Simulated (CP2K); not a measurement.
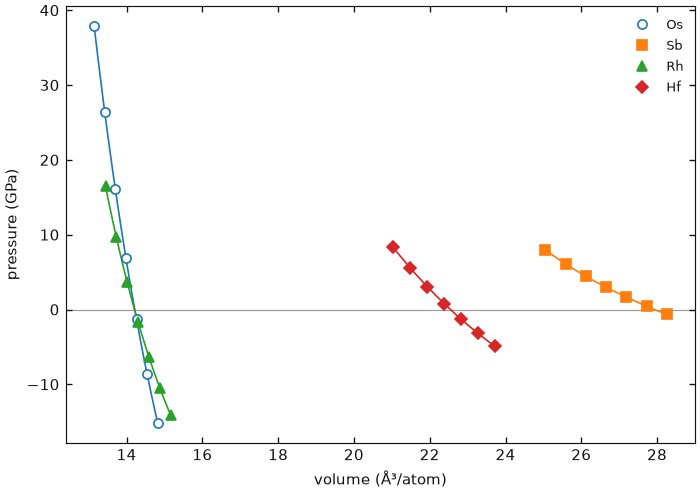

The picture above shows the pressure against volume, with one curve for each element, for Hf, Os, Rh and Sb (all in space group P6_3/mmc (No. 194)).

Method: DFT in Gaussian orbitals with a plane-wave density, no spin polarisation; energies at scaled volumes of the given cell, shape and fractions fixed, counted from the fit's minimum, third-order Birch-Murnaghan fit (CP2K 2026.2). Level: PBE.

- occupations: Fermi–Dirac
- smearing width: 0.05 eV
- potentials: GTH PBE with UZH TZVP basis
- density cutoff: 6123 eV

Settings that differ: Os: k mesh 11×11×6; Sb: k mesh 9×9×5; Rh: k mesh 11×11×6; Hf: k mesh 10×10×5.

Order the curves by fitted bulk modulus, smallest first.

Sb 56.9, Hf 106.4, Rh 257.2, Os 401.5 GPa.

For Os: how does the pressure vary with volume?

It falls from 37.93 GPa at volume 13.14 Å³/atom to −15.17 GPa at 14.82 Å³/atom, and changes sign near 14.22 Å³/atom.

Limits of the calculation: shape and atomic fractions are frozen while scaling, which makes layered, chain and framework solids too stiff.

The computed values:

Os:
```tsv
volume (Å³/atom)	pressure (GPa)
13.14	37.93
13.42	26.39
13.70	16.09
13.98	6.89
14.26	-1.32
14.54	-8.64
14.82	-15.17
```

Sb:
```tsv
volume (Å³/atom)	pressure (GPa)
25.05	7.97
25.59	6.09
26.12	4.45
26.65	2.98
27.19	1.67
27.72	0.46
28.25	-0.65
```

Rh:
```tsv
volume (Å³/atom)	pressure (GPa)
13.44	16.46
13.73	9.66
14.02	3.66
14.30	-1.64
14.59	-6.31
14.87	-10.44
15.16	-14.06
```

Hf:
```tsv
volume (Å³/atom)	pressure (GPa)
21.04	8.30
21.49	5.57
21.93	3.08
22.38	0.80
22.83	-1.29
23.28	-3.19
23.72	-4.93
```

Time and hardware: 4 timed runs behind this (PBE equation of state; inputs of 2 atoms) took 78 s to 13 min of wall time each, on one thread of Arm Neoverse V1 or Arm Neoverse V2. The hosts were shared with other jobs, which can slow a run.
